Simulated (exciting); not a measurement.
# Electron–core-hole interaction in the Ca K spectrum of CaTiO3 (perovskite at 1598 K), part 2 of 3

Wanted: the near-edge spectrum and the bound core excitons at the Ca K edge of CaTiO3 (perovskite at 1598 K).

exciting sodium; X-ray absorption, core-level Bethe-Salpeter equation, exchange and statically screened direct term, Tamm-Dancoff, all-electron LAPW+lo LDA.

So far. Step 3 (A richer basis for the empty states): Against the first ground state the total energy moves by -9 meV an atom and the gap by 0.00 eV.

## 4. Screening, kernels and BSE for Ca atom 3

The absorber has 4 O at 2.63 Å, 4 O at 2.75 Å and 4 O at 2.87 Å (distorted cuboctahedral, site symmetry -42m).

input.xml reads:

```
<input>
  <title>CaTiO3</title>
  <structure speciespath="." autormt="false" epslat="1.0e-5">
    <crystal>
      <basevect>-5.1952350609 5.1952350609 7.3536802400</basevect>
      <basevect>5.1952350609 -5.1952350609 7.3536802400</basevect>
      <basevect>5.1952350609 5.1952350609 -7.3536802400</basevect>
    </crystal>
    <species speciesfile="Ti.xml" rmt="2.068">
      <atom coord="0.5000000000 0.5000000000 0.0000000000"/>
      <atom coord="0.0000000000 0.0000000000 0.0000000000"/>
    </species>
    <species speciesfile="Ca.xml" rmt="2.274">
      <atom coord="0.2500000000 0.7500000000 0.5000000000"/>
      <atom coord="0.7500000000 0.2500000000 0.5000000000"/>
    </species>
    <species speciesfile="O.xml" rmt="1.499">
      <atom coord="0.7716000000 0.7284000000 0.5000000000"/>
      <atom coord="0.2716000000 0.7716000000 0.0432000000"/>
      <atom coord="0.2284000000 0.2716000000 0.5000000000"/>
      <atom coord="0.7284000000 0.2284000000 0.9568000000"/>
      <atom coord="0.7500000000 0.7500000000 0.0000000000"/>
      <atom coord="0.2500000000 0.2500000000 0.0000000000"/>
    </species>
  </structure>
  <groundstate do="skip" xctype="LDA_PW" ngridk="3 3 4" rgkmax="6.5" gmaxvr="14" nempty="8" swidth="0.001" maxscl="100" epsengy="1e-5"/>
  <xs xstype="BSE" ngridk="2 2 3" ngridq="2 2 3" vkloff="0.097 0.273 0.493" rgkmax="6.5" nempty="64" gqmax="3" lmaxapwwf="5" lmaxemat="2" broad="0.01654" tevout="true">
    <energywindow intv="144.034 145.651" points="439"/>
    <screening screentype="full" nempty="92"/>
    <BSE xas="true" xasspecies="2" xasatom="1" xasedge="K" bsetype="singlet" nstlxas="1 60"/>
    <qpointset>
      <qpoint>0 0 0</qpoint>
    </qpointset>
    <plan>
      <doonly task="xsgeneigvec"/>
      <doonly task="writepmatxs"/>
      <doonly task="scrgeneigvec"/>
      <doonly task="scrwritepmat"/>
      <doonly task="screen"/>
      <doonly task="scrcoulint"/>
      <doonly task="exccoulint"/>
    </plan>
  </xs>
</input>
```

input.xml for the last start (plan only) reads:

```
  <plan>
    <doonly task="bse"/>
  </plan>
```

Started as:

```bash
$ OMP_NUM_THREADS=1 mpirun -n 2 exciting
$ OMP_NUM_THREADS=2 exciting
```

Numbers of over 12 decimals in the logs are rounded to 6 here.

What it wrote:

```text
| EXCITING SODIUM started for task xsgeneigvec ( 301)                          =
One-shot GS runs for BSE calculations
One-shot GS runs for k+qmt/2 grids
Info(xsgeneigvec): Generating eigenvectors for Q-point      1
Info(xsgeneigvec): Generation of eigenvectors finished
| EXCITING SODIUM started for task writepmatxs ( 320)                          =
Info(writepmatxs): Momentum matrix elements finished
| EXCITING SODIUM started for task scrgeneigvec ( 401)                         =
One-shot GS runs for BSE calculations
One-shot GS runs for k+qmt/2 grids
Info(xsgeneigvec): Generating eigenvectors for Q-point      1
Using screening GS parameters.
Info(xsgeneigvec): Generation of eigenvectors finished
| EXCITING SODIUM started for task scrwritepmat ( 420)                         =
Info(writepmatxs): Momentum matrix elements finished
Info(scrwritepmat): Momentum matrix elements for screening finished
| EXCITING SODIUM started for task screen ( 430)                               =
Info(screenlauncher): Calculating screening for unshifted q-grid.
Info(screenlauncher): Number of q points:       6
Info(screenlauncher): lowest (partially)  unoccupied state:     41
Info(screenlauncher): highest (partially) occupied state  :     40
Info(screenlauncher): number of occupied states considered:   40
Info(screenlauncher): number of unoccupied states considered:   93
Info(screenlauncher): Starting loop over q-points
Info(screenlauncher): Screening for unshifted q-grid finished
Info(screenlauncher): Screening finished
| EXCITING SODIUM started for task scrcoulint ( 440)                           =
Info(scrcoulintlauncher): Setting up screened Coulomb interaction matrix W.
Info(scrcoulintlauncher): Using momentum transfer vectors from list :   1 to  1
Info(scrcoulintlauncher): Calculating screened Coulomb interaction matrix W
Info(scrcoulintlauncher): Momentum transfer list index: iqmt=  1
Info(scrcoulintlauncher): Momentum transfer: vqmtl=   0.000   0.000   0.000
Info(scrcoulintlauncher): Calculating RR block of W
Info(scrcoulint): Inspecting occupations...
Info(setranges_modxs): Number of non-reduced k-points:       12
Info(setranges_modxs): Number of states considered:      105
Info(setranges_modxs): Number of (partially) occupied states:       10
Info(setranges_modxs): Highest (partially) occupied states:       40
Info(setranges_modxs): Number of (partially) unoccupied states:       65
Info(setranges_modxs): Lowest (partially) unoccupied states:       41
Info(scrcoulint): Selecting transitions...
Info(select_transitions): Inspecting transitions in the  band interval:
  lowest occupied state:   1
  highest occupied state:   2
  lowest unoccupied state:  41
  highest unoccupied state: 100
  Opening gap with a scissor of:      0.000/H      0.000/eV
Info(select_transitions): Number of participating transitions:    1440
Info(scrcoulint): Size of file SCCLI will be about     0.016737 GB
Info(scrcoulint): Using q-grid
Info(scrcoulint): Number of reduced q-points:      6
Info(scrcoulint): Number of non-reduced q-points:     12
Info(scrcoulint): Calculating W(G1,G2,qr) fourier coefficients
Info(scrcoulint): Calculating W matrix elements
Info(scrcoulintlauncher): Screened coulomb interaction finished for iqmt=   1
| EXCITING SODIUM started for task exccoulint ( 441)                           =
Info(exccoulintlauncher): Setting up exchange interaction matrix V.
Info(exccoulintlauncher): Using momentum transfer vectors from list :   1 to  1
Info(exccoulintlauncher):Calculating exchange interaction matrix V
Info(exccoulintlauncher): Momentum transfer list index: iqmt=  1
Info(exccoulintlauncher): Momentum transfer: vqmtl=   0.000   0.000   0.000
Info(exccoulintlauncher): Calculating RR block of V
Info(exccoulint): Inspecting occupations...
Info(setranges_modxs): Number of non-reduced k-points:       12
Info(setranges_modxs): Number of states considered:      105
Info(setranges_modxs): Number of (partially) occupied states:       10
Info(setranges_modxs): Highest (partially) occupied states:       40
Info(setranges_modxs): Number of (partially) unoccupied states:       65
Info(setranges_modxs): Lowest (partially) unoccupied states:       41
Info(exccoulint): Selecting transitions...
Info(select_transitions): Inspecting transitions in the  band interval:
  lowest occupied state:   1
  highest occupied state:   2
  lowest unoccupied state:  41
  highest unoccupied state: 100
  Opening gap with a scissor of:      0.000/H      0.000/eV
Info(select_transitions): Number of participating transitions:    1440
Info(exccoulint): Size of file EXCLI will be about     0.016737 GB
Info(exccoulint): Generating plane wave matrix elements for momentum transfer iqmt=   1
  Timing (in seconds)	   :     806.345
Info(exccoulint): Generating V matrix elements
Info(exccoulint): Zeroing Coulomb potential at G+qmt index:  1
Info(exccoulintlauncher): Exchange interaction finished for iqmt=   1
| EXCITING SODIUM started for task bse ( 445)                                  =
Info(bselauncher): Init time:    1.044106
Info(bselauncher): Setting up and diagonalizing BSE Hamiltonian.
Info(bselauncher): Using momentum transfer vectors from list :   1 to  1
Info(bselauncher): Distributing qmt-points over   1 processes.
Info(bselauncher): BSE type: singlet
Info(bselauncher): Momentum transfer list index: iqmt=  1
Info(bselauncher): Momentum transfer: vqmtl=   0.000   0.000   0.000
Info(bse): Inspecting occupations...
Info(setranges_modxs): Number of non-reduced k-points:       12
Info(setranges_modxs): Number of states considered:      105
Info(setranges_modxs): Number of (partially) occupied states:       10
Info(setranges_modxs): Highest (partially) occupied states:       40
Info(setranges_modxs): Number of (partially) unoccupied states:       65
Info(setranges_modxs): Lowest (partially) unoccupied states:       41
Info(select_transitions): Inspecting transitions in the  band interval:
  lowest occupied state:   1
  highest occupied state:   2
  lowest unoccupied state:  41
  highest unoccupied state: 100
  Opening gap with a scissor of:      0.000/H      0.000/eV
Info(select_transitions): Number of participating transitions:    1440
Info(bse): Selecting transitions...
Info(bse):bsegap (eV):  3931.539909
Info(bse): Assembling BSE matrix
  RR/RA blocks of global BSE-Hamiltonian:
  Size of the Hamiltonian:    1440
  Number of k-points:      12
  Distributing matrix to   1 processes
  Local matrix shape   1440 x  1440
Info(bse): max local RAM needed for BSE matrices ~     0.030899 GB
Info(setup_bse_block): Setting up RR part of hamiltonian
Info(setup_bse_block): Singlet spin state
Info(bse): Diagonalizing RR Hamiltonian (TDA)
Info(bse): Invoking Lapack routine ZHEEVR
      1440 eigen solutions found in the interval:
         i1=       1 i2=    1440
Info(bse): Writing excition energies and oscillator strengths to text file.
Info(makespectrum_dist): Making spectrum using formula for coupling with time reversed AR basis.
Info(makespectrum_dist): Using formalism for vanishing momentum transfer.
Info(writederived): Writing quantities derived from the macroscopic dielectric function.
Info(bselauncher): Spectrum finished for iqmt=  1
Info(bselauncher): All done for BSE type singlet
```

Run time: 21 min. Hardware: 2 MPI ranks of Intel Xeon Platinum 8488C (Sapphire Rapids), shared host.

Wall time by task: xsgeneigvec 18 s, writepmatxs 10 s, scrgeneigvec 18 s, scrwritepmat 8.8 s, screen 3.2 min, scrcoulint 3.2 min, exccoulint 14 min, bse 3.3 s.

The Ca K spectrum of Ca atom 3 (energy from the Kohn–Sham onset, core level to the lowest empty state found on the meshes used, 3931.35 eV; the ground-state mesh sets it, and the shifted mesh has its lowest transition 0.19 eV above it; Im ε scaled to the maximum of the singlet run; cut below the end of the band set):

```
E (eV)  isotropic  ε ⊥ c  ε ∥ c
   0.0       0.02   0.02   0.02
   1.0       0.04   0.04   0.04
   2.0       0.04   0.04   0.04
   3.0       0.07   0.08   0.06
   4.0       0.19   0.20   0.17
   5.0       0.18   0.19   0.17
   6.0       0.44   0.44   0.43
   7.0       0.54   0.58   0.46
   8.0       0.93   0.86   1.06
   9.0       0.47   0.50   0.39
  10.0       0.36   0.37   0.33
  11.0       0.27   0.24   0.34
  12.0       0.17   0.17   0.16
  13.0       0.10   0.10   0.09
  14.0       0.08   0.07   0.10
  15.0       0.08   0.08   0.09
  16.0       0.08   0.08   0.07
  17.0       0.08   0.09   0.07
  18.0       0.06   0.07   0.06
  19.0       0.08   0.08   0.09
  20.0       0.14   0.13   0.16
  21.0       0.19   0.18   0.20
  22.0       0.17   0.17   0.15
  23.0       0.17   0.18   0.16
```

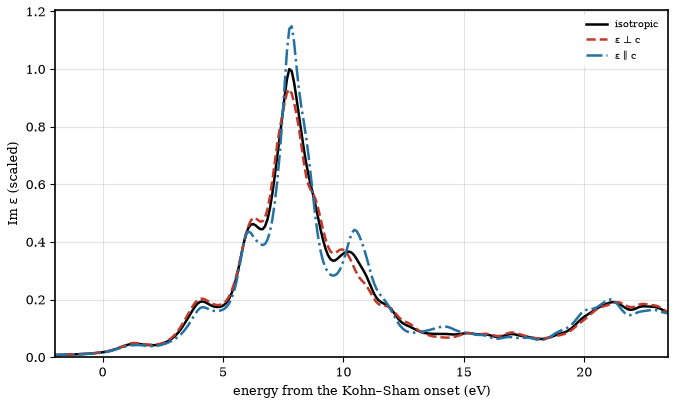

The Ca K edge of Ca atom 3.

Maxima (height): 4.1 eV (0.19), 6.3 eV (0.46), 7.8 eV (1.00), 10.3 eV (0.37) and 21.2 eV (0.19).

The Hamiltonian has 1440 rows. The lowest groups of eigenvalues and the brightest ones, on the scale above (the program counts from the shifted mesh's onset, 0.19 eV higher). Core spinors bring spin-forbidden partners, so dark means forbidden by spin or by symmetry, and the shifted mesh splits states that symmetry would keep together:

```
energy (eV)  states within 10 meV  relative strength
     -3.796                     2             0.0042
     -3.692                     2               dark
     -3.605                     2               dark
     -3.561                     2             0.0037
     -3.549                     2             0.0037
     -0.251                     2               dark
      5.463                     2              0.069
      7.296                     2               0.51
      7.716                     2               0.80
      7.747                     2               0.73
      7.808                     2               1.00
      8.124                     2               0.42
      8.174                     2               0.42
      8.815                     2               0.41
```

## 5. Independent particles

Edit input.xml of step 4 so:

```diff
@@ -29,3 +29,3 @@
     <screening screentype="full" nempty="92"/>
-    <BSE xas="true" xasspecies="2" xasatom="1" xasedge="K" bsetype="singlet" nstlxas="1 60"/>
+    <BSE xas="true" xasspecies="2" xasatom="1" xasedge="K" bsetype="IP" nstlxas="1 60"/>
     <qpointset>
@@ -34,9 +34,3 @@
     <plan>
-      <doonly task="xsgeneigvec"/>
-      <doonly task="writepmatxs"/>
-      <doonly task="scrgeneigvec"/>
-      <doonly task="scrwritepmat"/>
-      <doonly task="screen"/>
-      <doonly task="scrcoulint"/>
-      <doonly task="exccoulint"/>
+      <doonly task="bse"/>
     </plan>
```

Started as:

```bash
$ OMP_NUM_THREADS=2 exciting
```

What it wrote:

```text
| EXCITING SODIUM started for task bse ( 445)                                  =
Info(bselauncher): Init time:    1.031735
Info(bselauncher): Setting up and diagonalizing BSE Hamiltonian.
Info(bselauncher): Using momentum transfer vectors from list :   1 to  1
Info(bselauncher): Distributing qmt-points over   1 processes.
Info(bselauncher): BSE type: IP
Info(bselauncher): Momentum transfer list index: iqmt=  1
Info(bselauncher): Momentum transfer: vqmtl=   0.000   0.000   0.000
Info(bse): Inspecting occupations...
Info(setranges_modxs): Number of non-reduced k-points:       12
[...]
highest unoccupied state: 100
  Opening gap with a scissor of:      0.000/H      0.000/eV
Info(select_transitions): Number of participating transitions:    1440
Info(bse): Selecting transitions...
Info(bse):bsegap (eV):  3931.539909
Info(bse): IP requested, nothing much to do
Info(bse): Writing excition energies and oscillator strengths to text file.
Info(makespectrum_dist): Making spectrum using formula for coupling with time reversed AR basis.
Info(makespectrum_dist): Using formalism for vanishing momentum transfer.
Info(writederived): Writing quantities derived from the macroscopic dielectric function.
Info(bselauncher): Spectrum finished for iqmt=  1
Info(bselauncher): All done for BSE type IP
```

Run time: 3 s. Hardware: 2 threads.

Maxima (height): 9.8 eV (0.54), 11.7 eV (0.71), 17.5 eV (0.11) and 21.9 eV (0.23). The spectrum differs from the singlet run by 85 % r.m.s. Moving the earlier curve by +3.6 eV leaves 33 %. The highest maximum lies at 11.7 eV (0.71), against 7.8 eV (1.00).

## 6. Exchange alone

Edit input.xml of step 5 so:

```diff
@@ -29,3 +29,3 @@
     <screening screentype="full" nempty="92"/>
-    <BSE xas="true" xasspecies="2" xasatom="1" xasedge="K" bsetype="IP" nstlxas="1 60"/>
+    <BSE xas="true" xasspecies="2" xasatom="1" xasedge="K" bsetype="RPA" nstlxas="1 60"/>
     <qpointset>
```

Started as:

```bash
$ OMP_NUM_THREADS=2 exciting
```

What it wrote:

```text
| EXCITING SODIUM started for task bse ( 445)                                  =
Info(bselauncher): Init time:    1.040083
Info(bselauncher): Setting up and diagonalizing BSE Hamiltonian.
Info(bselauncher): Using momentum transfer vectors from list :   1 to  1
Info(bselauncher): Distributing qmt-points over   1 processes.
Info(bselauncher): BSE type: RPA
Info(bselauncher): Momentum transfer list index: iqmt=  1
Info(bselauncher): Momentum transfer: vqmtl=   0.000   0.000   0.000
Info(bse): Inspecting occupations...
Info(setranges_modxs): Number of non-reduced k-points:       12
[...]
Info(setup_bse_block): Setting up RR part of hamiltonian
Info(setup_bse_block): Using RPA approximation
Info(bse): Diagonalizing RR Hamiltonian (TDA)
Info(bse): Invoking Lapack routine ZHEEVR
      1440 eigen solutions found in the interval:
         i1=       1 i2=    1440
Info(bse): Writing excition energies and oscillator strengths to text file.
Info(makespectrum_dist): Making spectrum using formula for coupling with time reversed AR basis.
Info(makespectrum_dist): Using formalism for vanishing momentum transfer.
Info(writederived): Writing quantities derived from the macroscopic dielectric function.
Info(bselauncher): Spectrum finished for iqmt=  1
Info(bselauncher): All done for BSE type RPA
```

Run time: 4.5 s. Hardware: 2 threads.

Maxima (height): 9.8 eV (0.54), 11.7 eV (0.71), 17.5 eV (0.11) and 21.9 eV (0.23). The spectrum is that of the independent-particle run within 1 %.

(Part 2 of 3 ends here.)

[Banner, clock and machine lines of the logs are left out without a mark of their own.]

[Logs are printed without paths, hosts, clocks, repeated set-up lines and the standing remarks that a program may print on its own settings, such as how far it seeks lower states.]

[Hosts, paths, dates, database ids (printed as entryN), source tags and the programs' standing remarks are cut or masked in the printed files.]
